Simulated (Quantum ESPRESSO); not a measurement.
# How the atoms sit in TlInTe₂

TlInTe₂, tetragonal, space group I4/mcm (No. 140), a = 8.639 Å and c = 7.288 Å. This is the relaxed structure, by PBE in Quantum ESPRESSO.

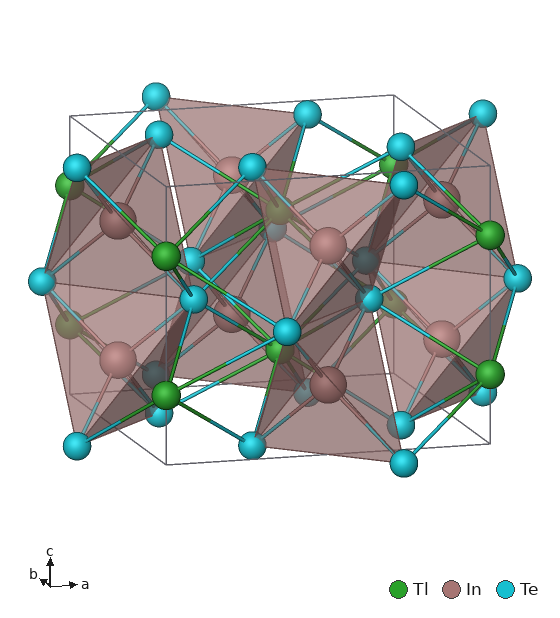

The In atoms sit inside the shaded polyhedra. Thin lines mark the conventional cell. Atoms beyond the cell are drawn where they complete the neighbours of those inside.

Around each Tl lie eight Te, 3.66 Å away. Around each In lie four Te, at the corners of a distorted tetrahedron, 2.86 Å away. The InTe₄ tetrahedra share edges with one another. Each Te is bound to two In and four Tl. The bonds link all atoms into one three-dimensional net.

With 4 formula units in a cell of 543.9 Å³ the density is 7.02 g/cm³.

Measured cost: 12 min on 4 MPI ranks of Arm Neoverse V2, shared host (Quantum ESPRESSO's pw.x, cell relaxation, PBE, TlInTe2, 8 atoms, k-mesh 6×6×6, cutoff 612.3 eV).

[This study's Quantum ESPRESSO runs used version 7.5.]
